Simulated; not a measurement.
# Vibrations at H_i in AlPO4 (P3_121)

Which modes are local to H_i in AlPO4 (P3_121), and how do they shift with mass?

Program: an electronic-structure code. Level of theory: plane-wave PAW DFT, LDA; finite-displacement force constants among the atoms nearest to a defect, the others at rest. Results are calculated unless marked as measured.

### Step 1. The structure

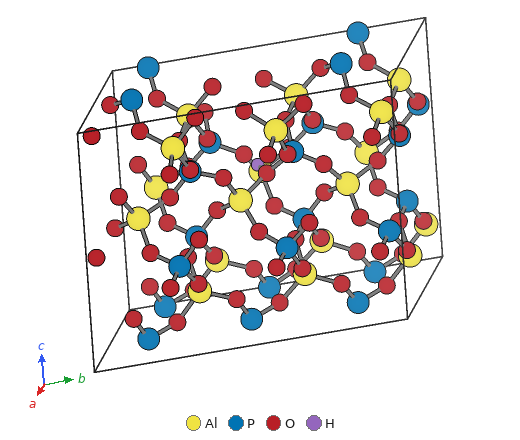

The starting structure, seen slightly off an axis (aluminium yellow, phosphorus blue, oxygen red, hydrogen purple). Bonds to atoms that aren't drawn are left out. Some periodic images of atoms are drawn too.

The cell holds 109 atoms: 18 Al, 18 P, 72 O and 1 H. Its edges and angles: a = 9.771 Å, b = 14.657 Å, c = 10.848 Å, α = 90.0°, β = 90.0°, γ = 120.0°. It derives from AlPO4 (space group P3_121). Nearest the centre at fractional (0.169, 0.379, 0.330): O31 at 0.99 Å, Al19 at 1.18 Å, H109 at 1.65 Å, O16 at 2.04 Å, O29 at 2.13 Å, P24 at 2.46 Å, O8 at 2.66 Å, O25 at 2.87 Å. The cell carries charge +1.

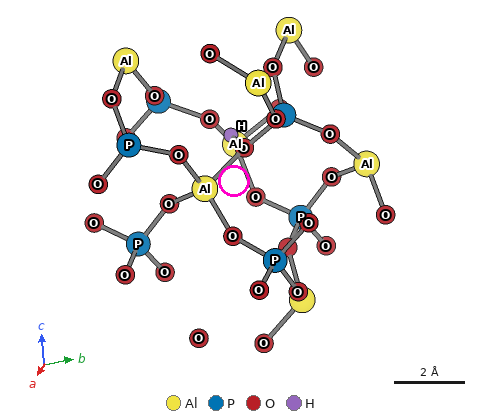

The atoms within 5 Å of the centre. A ring marks the centre wherever it is empty. Bonds to atoms that aren't drawn are left out.

The cell's shortest repeat is 9.8 Å.

### Step 2. Vibrational modes, charge +1

Forces under small displacements give the force constants. A mode that lives on the defect needs only the atoms around it, at up to six displacements each.

The 8 atoms nearest to the defect's light atom are displaced in turn, the others stay at rest.

phon.qp1/input.yaml reads:

```yaml
crystal:
  lattice:
    - [9.7710133, 6.0e-08, 0.0]
    - [-7.32826005, 12.69291856, 0.0]
    - [0.0, 0.0, 10.84763661]
  atoms:
    - { symbol: Al, position: [0.23033162468, -0.00260917106, 0.33171985993] }
    - { symbol: Al, position: [0.00851249759, 0.1503582561, 0.67062354028] }
[... 2 atom lines left out ...]
    - { symbol: P, position: [-0.00140493346, 0.14789391276, 0.16179597887] }
    - { symbol: P, position: [0.27363629805, 0.17702476912, 0.500866218] }
    - { symbol: O, position: [0.13294942623, 0.13293864666, 0.11504692026] }
    - { symbol: O, position: [0.29399666946, 0.28236609887, 0.45603887546] }
[... 4 atom lines left out ...]
    - { symbol: O, position: [0.21169211657, 0.09973970981, 0.39330229162] }
[... 2 atom lines left out ...]
    - { symbol: O, position: [0.05465058118, 0.22585526816, 0.27037191164] }
[... 1 atom line left out ...]
    - { symbol: O, position: [0.15735093576, 0.13397802638, 0.60818276177] }
    - { symbol: Al, position: [0.22508300221, 0.32315653265, 0.3347871624] }
[... 1 atom line left out ...]
    - { symbol: Al, position: [0.26844497346, 0.51513098844, -0.00433205276] }
[... 1 atom line left out ...]
    - { symbol: P, position: [-0.0045986342, 0.49046616113, 0.15859231138] }
    - { symbol: P, position: [0.2484515921, 0.50177716901, 0.50496560353] }
    - { symbol: O, position: [0.13053262101, 0.47565465084, 0.11350820365] }
    - { symbol: O, position: [0.27881004611, 0.59977388762, 0.43839989744] }
[... 1 atom line left out ...]
    - { symbol: O, position: [0.40071732492, 0.50377067125, 0.53354920175] }
    - { symbol: O, position: [0.36173126343, 0.39159004597, 0.22366273975] }
[... 1 atom line left out ...]
    - { symbol: O, position: [0.15018179634, 0.40232720022, 0.41072235989] }
[... 1 atom line left out ...]
    - { symbol: O, position: [0.43970058857, 0.5296526403, 0.05994130255] }
    - { symbol: O, position: [0.04985819745, 0.5673665261, 0.26716338479] }
[... 1 atom line left out ...]
    - { symbol: O, position: [0.14167928698, 0.47283186131, 0.61545865535] }
    - { symbol: Al, position: [0.22667328837, 0.66450695292, 0.32760572757] }
[... 9 atom lines left out ...]
    - { symbol: O, position: [0.36801973449, 0.71419091848, 0.21274941114] }
[... 12 atom lines left out ...]
    - { symbol: P, position: [0.79316013545, 0.18576423, 0.49467961869] }
[... 1 atom line left out ...]
    - { symbol: O, position: [0.84727146761, 0.29665194528, 0.43433024656] }
[... 1 atom line left out ...]
    - { symbol: O, position: [0.94500530994, 0.19726116016, 0.54736074568] }
    - { symbol: O, position: [0.86562543043, 0.0427375759, 0.20873672888] }
[... 1 atom line left out ...]
    - { symbol: O, position: [0.72216468481, 0.10394084652, 0.39309874556] }
[... 1 atom line left out ...]
    - { symbol: O, position: [0.94315861336, 0.19257334858, 0.0589615488] }
[... 3 atom lines left out ...]
    - { symbol: Al, position: [0.73948165685, 0.33286101194, 0.32907160517] }
    - { symbol: Al, position: [0.49489602461, 0.48375263153, 0.66202307299] }
[... 2 atom lines left out ...]
    - { symbol: P, position: [0.49719048638, 0.49309048052, 0.16948992612] }
[... 1 atom line left out ...]
    - { symbol: O, position: [0.62723053111, 0.47190678578, 0.12606091236] }
[... 2 atom lines left out ...]
    - { symbol: O, position: [0.92784041382, 0.53115212167, 0.54722303793] }
    - { symbol: O, position: [0.86419282932, 0.38352385499, 0.20407574651] }
[... 4 atom lines left out ...]
    - { symbol: O, position: [0.55625220749, 0.57618455567, 0.27066674849] }
[... 20 atom lines left out ...]
    - { symbol: H, position: [0.02412914227, 0.36035016458, 0.42237203103] }
  host:
    repeats: [2, 3, 1]
    atoms:
      - { symbol: Al, position: [0.46145726, 0.0, 0.33333333] }
      - { symbol: Al, position: [0.0, 0.46145726, 0.66666667] }
      # ... 16 more atoms of the perfect host
total_charge: 1
basis:
  ecutwfc: 420
  xc_grid: 2
hamiltonian:
  xc: lda
kpoints:
  mp_grid: { grid: [1, 1, 1] }
scf:
  occupations: { method: fermi_dirac, width: 0.01 }
  max_iter: 100
output: {}
checkpoint:
  read: "../qp1.relax_smeared.run"
  write: "../phon.qp1.run"
  compress: false
  write_wavefunctions: false
  write_every: 100000
phonons:
  supercell: [1, 1, 1]
  displaced_sites: [18, 23, 30, 35, 59, 61, 63, 108]
```

Started as:

```
$ dft run input.yaml --threads 4 --pin off --max-ram 7536MiB --backend cpu --events-out ev --progress --plain --runs-dir out
```

Numbers of over 12 decimals in the logs are rounded to 6 here.

Output:

```text
[... repeated set-up lines and file paths are left out, and long positions are rounded to six places ...]
Engine: dft, x86_64-unknown-linux-gnu
Pseudopotentials: kind: paw
Pseudopotential: Al, paw, valence charge 3, recommended cutoff 420 eV (normal), Al.paw
Pseudopotential: P, paw, valence charge 5, recommended cutoff 420 eV (normal), P.paw
Pseudopotential: O, paw, valence charge 6, recommended cutoff 420 eV (normal), O.paw
Pseudopotential: H, paw, valence charge 1, recommended cutoff 420 eV (normal), H.paw
Functional definition: SPW92
  exchange = slater_x
  correlation = pw_c
Crystal: 109 atoms, lattice volume = 1345.353 Å³
Basis set: ecut = 420 eV, 26349 PW (Γ), exchange–correlation on 144×200×150 points (8 copies of the dense FFT grid, shifted against one another)
Bands: 397, of which v1, the nominal top of the filled ones, is band 288 counted from 1 (287 counted from 0)
Symmetry: 1 space group operations
k-points: 1
Non-local potential: Al, projectors of the file, l = 0: 2, l = 1: 2, l = 2: 1
Non-local potential: P, projectors of the file, l = 0: 2, l = 1: 2, l = 2: 2
Non-local potential: O, projectors of the file, l = 0: 2, l = 1: 2, l = 2: 1
Non-local potential: H, projectors of the file, l = 0: 2, l = 1: 1
PAW form: soft (Blöchl's): semilocal exchange-correlation on the pseudo side does not see the compensation charge
PAW frozen core: Al, regenerated for the run's functional, and the local potential with it (the file was generated under x = pbe(κ = 0.804, μ = 0.219515), c = pbe(β = 0.066725))
PAW frozen core: P, regenerated for the run's functional, and the local potential with it (the file was generated under x = pbe(κ = 0.804, μ = 0.219515), c = pbe(β = 0.066725))
PAW frozen core: O, regenerated for the run's functional, and the local potential with it (the file was generated under x = pbe(κ = 0.804, μ = 0.219515), c = pbe(β = 0.066725))
PAW one-centre angular grid: Al, 110 points (default); XC on 64 Gauss nodes
PAW one-centre angular grid: P, 110 points (default); XC on 64 Gauss nodes
PAW one-centre angular grid: O, 110 points (default); XC on 64 Gauss nodes
PAW one-centre angular grid: H, 110 points (default); XC on 64 Gauss nodes
Initial density: read from a saved state, or passed on in memory by an earlier SCF of this step, an earlier step, the calling program or the single point that the run made first
Initial wavefunctions: those read from a saved state, or passed on in memory by an earlier step or the calling program
Functional: x = slater, c = lda
iter 1 solved again at ethr=4.29e-12 eV; its pass at ethr=3.10e-3 eV (dr2=2.47e-8 eV) is discarded
SCF iter   1: F=—  HF=-62407.509581 eV  |F-HF|=—  |Δ(HF+E_count)|=         —  Δρ=1.13e-6  dr2=2.47e-8  ethr=4.29e-12  ⟨swp⟩=2.0  Hψ=1104  notcnv=0
preconditioner: auto → Resta (q_TF=auto, 2.369 Å⁻¹)  ε∞=3.1  [insulator: Δε(μ)=5.622 eV  Ē_g=16.757 eV  σ=0.010 eV  W_gap=1.00  n_scr=302 (ndim 8)  ℏωp=24.3 eV  f_vac=0.094  D(μ)=0.00/eV (n_scr^D=0)  ε∞_Penn≈3.1]
SCF iter   2: F=—  HF=-62407.509581 eV  |F-HF|=—  |Δ(HF+E_count)|=  5.82e-10  Δρ=6.27e-7  dr2=1.01e-8  ethr=4.29e-12  ⟨swp⟩=2.0  Hψ=526  notcnv=0
SCF iter   3: F=—  HF=-62407.509581 eV  |F-HF|=—  |Δ(HF+E_count)|=  9.90e-10  Δρ=5.66e-7  dr2=3.59e-9  ethr=1.75e-12  ⟨swp⟩=2.0  Hψ=662  notcnv=0
SCF iter   4: F=-62407.509581 eV  HF=-62407.509581 eV  |F-HF|=7.28e-12  |Δ(HF+E_count)|=  6.84e-10  Δρ=5.71e-8  dr2=3.89e-11  ethr=1.00e-12  ⟨swp⟩=6.0  Hψ=1868  notcnv=0
SCF 1 converged in 4 iterations: F = -62407.509581 eV  dr2 = 3.89e-11
[...]
SCF 2 converged in 9 iterations: F = -62407.509529 eV  dr2 = 7.49e-13
[...]
SCF 3 converged in 4 iterations: F = -62407.509553 eV  dr2 = 3.19e-12
[...]
SCF 4 converged in 8 iterations: F = -62407.509554 eV  dr2 = 5.15e-12
[...]
SCF 5 converged in 4 iterations: F = -62407.509561 eV  dr2 = 2.95e-12
[...]
eigensolver tolerance schedule calibrated: the retry pair's looser diagonalisation under-reported the residual by θ = 0.62 (0.10/decade); [...]
[...]
eigensolver tolerance schedule calibrated: the retry pair's looser diagonalisation under-reported the residual by θ = 0.64 (0.10/decade); [...]
[...]
eigensolver tolerance schedule calibrated: the retry pair's looser diagonalisation under-reported the residual by θ = 0.63 (0.10/decade); [...]
[...]
SCF 45 converged in 4 iterations: F = -62407.509438 eV  dr2 = 6.00e-12
[...]
SCF 46 converged in 9 iterations: F = -62407.509549 eV  dr2 = 8.14e-13
[...]
SCF 47 converged in 5 iterations: F = -62407.509563 eV  dr2 = 1.36e-12
[...]
eigensolver tolerance schedule calibrated: the retry pair's looser diagonalisation under-reported the residual by θ = 0.62 (0.10/decade); [...]
[...]
SCF 48 converged in 9 iterations: F = -62407.509512 eV  dr2 = 1.27e-12
[...]
SCF 49 converged in 4 iterations: F = -62407.509513 eV  dr2 = 3.46e-12
SCF converged after 4 iterations
Free energy (F): -62407.509581 eV
Harris-Foulkes:  -62407.509581 eV  (|F-HF|=7.28e-12)
Internal energy: -62407.509581 eV  (E = F + TS)
E sigma→0 (E₀):  -62407.509581 eV
Fermi energy:    5.142582 eV
--- Per-component energies (eV) ---
  E_band       = -2693.331461
  E_kinetic    = 14664.430298
  E_local      = -36314.873719  (includes V_loc(G=0)·N_el)
  E_nonlocal   = 4378.160536
  E_hartree    = 12969.868638
  E_xc         = -7077.553609
  E_vxc        = -8399.367211  (∫ρ·V_xc dr)
  E_paw        = -28372.933225  (= ΣΔE_a)
  E_vpaw       = -2961.603806  (= ΣTr[D̂ρ^β])
  E_aug_tail   = 0.185145  (compensation charges beyond the density's cutoff)
  E_ewald      = -22664.887217
  E_core_change = 10.093571  (= ΣΔE_core)
  E_smearing   = -0.000000  (= −TS)
  E_closure    = -0.000000  (closes the sum)
  E_deformation_potential = 11.917012  (in the stress; not in F)
  Σ components = -62407.509581   (vs F -62407.509581, Δ=0.00e0)
--- Forces (eV/Å), atoms counted from 1 ---
  atom   1  Al     0.00025557     0.00018289    -0.00001999
  atom   2  Al    -0.00049377     0.00014980    -0.00080517
  [... 5 atoms left out ...]
  atom   8  O     -0.00018215     0.00052759    -0.00008122
  [... 7 atoms left out ...]
  atom  16  O      0.00015237     0.00296831     0.00204909
  [... 2 atoms left out ...]
  atom  19  Al     0.00475646    -0.00257780    -0.00027771
  [... 4 atoms left out ...]
  atom  24  P     -0.00185268    -0.00026236    -0.00123624
  atom  25  O     -0.00266998    -0.00026933    -0.00012181
  [... 2 atoms left out ...]
  atom  28  O      0.00057669    -0.00163185     0.00013758
  atom  29  O      0.00032582     0.00097611    -0.00087098
  [... 1 atom left out ...]
  atom  31  O      0.00780244     0.00041888    -0.00080799
  [... 30 atoms left out ...]
  atom  62  O      0.00005442    -0.00271016     0.00251634
  [... 46 atoms left out ...]
  atom 109  H     -0.00488525    -0.00134784     0.00545494
  max |Σ_I F_I| component: 1.29e-6 eV/Å
--- Band table (eV) ---
  k-point 0: bands = ["-18.8052", "-18.0859", "-17.8373", "-17.7485", [... 389 left out ...] "13.7874", "13.8036", "13.8408", "13.8562"]
--- Phonons: 48 displaced members + reference (amplitude 0.0025 Å, Σ member SCF iterations 320) ---
  symmetry images taken by strict's conditions (phonons.symmetry_images: auto; settled by no image being taken that strict refuses)
  force constants formed among 8 of 109 sites (Al 18, P 23, O 30, O 35, P 59, O 61, O 63, H 108); the other 101 at rest. The modes move the named sites alone.
  the frequencies, the zero-point energy and the sums are of the block with the acoustic sum rule laid on its rows. Row sums over every site: 2.3e-4 eV/Å² at the most
  transpose residual: 5.0e-4 eV/Å²
  largest component of a force at the reference: 7.8e-3 eV/Å on a named site, 3.8e-3 eV/Å on a site at rest
  frequencies among the named sites at Γ of the cell (cm⁻¹): 198.52 279.54 305.57 318.60 335.77 367.58 391.62 419.83 431.31 468.77 562.45 572.27 584.70 678.30 693.45 797.23 827.35 841.23 924.64 1052.93 1139.67 1185.14 1339.13 2120.66
  unstable modes among the named sites: 0
  frequencies as built, with no sum rule (cm⁻¹): 198.52 279.54 305.57 318.60 335.77 367.58 391.62 419.83 431.31 468.78 562.45 572.27 584.70 678.30 693.45 797.23 827.35 841.23 924.64 1052.92 1139.67 1185.14 1339.11 2120.67
  zero-point energy: 1.043715 eV/cell   skipped modes (ω ≤ 0): 0
  not written: the harmonic force-constant file, the file of eigenvectors (these modes' are written with the force constants), the density of states and the dispersion, which are of every site
```

Elapsed: 5.6 min, on 4 threads of AMD EPYC 9R14 (Zen 4), shared host; peak memory 1.9 GiB.

Frequencies (cm⁻¹): 199, 280, 306, 319, 336, 368, 392, 420, 431, 469, 562, 572, 585, 678, 693, 797, 827, 841, 925, 1053, 1140, 1185, 1339, 2121.

The highest modes, neighbours within 0.3 cm⁻¹ together, with the atoms that hold the largest share of the mass-weighted motion:

```
mode (cm⁻¹)  modes    mostly on  share
       2121      1         H109   0.91
       1339      1         H109   0.92
       1185      1          O36   0.67
       1140      1          O64   0.66
       1053      1         H109   0.72
        925      1          O62   0.48
        841      1          P24   0.94
        827      1          O31   0.55
        797      1          P60   0.96
        693      1  P60 and 4 O   0.80
        678      1    4 O atoms   0.48
        585      1         Al19   0.92
```

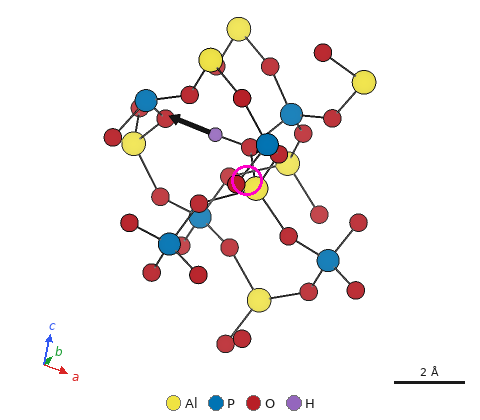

Displacements in the mode at 2121 cm⁻¹; arrows are exaggerated. A ring marks the centre wherever it is empty. Bonds to atoms that aren't drawn are left out.

The same force constants with one atom's mass changed (harmonic; one of equivalent atoms and modes; a selection: the three modes with most weight on each atom were tried, and rows pass where the shift fits the atom's share). 0.113 u is the muon, whose zero-point motion makes the harmonic value poor.

```
atom  mass (u)  new mass (u)  mode (cm⁻¹)  with the new mass (cm⁻¹)  old over new
H109     1.008         0.113         2121                      6074         0.349
H109     1.008         2.014         2121                      1572         1.349
H109     1.008         2.014         1339                       998         1.341
H109     1.008         3.016         2121                      1348         1.573
 O62    15.999        17.999          925                       898         1.029
 O31    15.999        17.999          827                       802         1.031
 O31    15.999        17.999          336                       328         1.025
 O62    15.999        17.999          319                       302         1.056
 O31    15.999        17.999          306                       295         1.035
```

### Step 3. Results

- atoms displaced: 8
- highest modes: 2121, 1339, 1185, 1140 cm⁻¹
- highest mode lies on: H109, share 0.91

**Reading.** The highest mode among the displaced atoms lies at 2121 cm⁻¹, with a share of 0.91 on H109. More than 3 % above the host's highest zone-centre mode (1238 cm⁻¹, from a linear-response run of the host's unit cell, which may be at another functional or a lower cutoff, so it is good to some per cent) lie 2121 cm⁻¹ (H109), 1339 cm⁻¹ (H109). A mode above the host's spectrum can't spread into the crystal, and holding atoms can only lower the highest mode, so that one is local unless the host has higher modes off the zone centre. In the relaxed cell the nearest neighbours of H109 are O31 at 1.07 Å, O62 at 1.50 Å and P24 at 2.32 Å. Deuterium moves the 2121 cm⁻¹ mode to 1572 cm⁻¹, a ratio of 1.349 against √2 = 1.414 for a hydrogen on a fixed wall. These values are harmonic: anharmonicity lowers a free stretch of hydrogen by some per cent, and for hydrogen in a short hydrogen bond or a bridge it is much larger. Limits: harmonic modes at zero temperature, the far atoms held, one cell of 109 atoms sampled at the zone centre, and LDA's own bond lengths, which move frequencies by a few per cent.

[Logs are printed without paths, hosts, clocks, repeated set-up lines and the standing remarks that a program may print on its own settings, such as how far it seeks lower states.]

[Hosts, paths, dates, database ids (printed as entryN), source tags and the programs' standing remarks are cut or masked in the printed files.]

[For some hosts the program warned that the k-mesh of the response run may be too coarse for force constants and the static dielectric constant; such warnings are not shown here.]
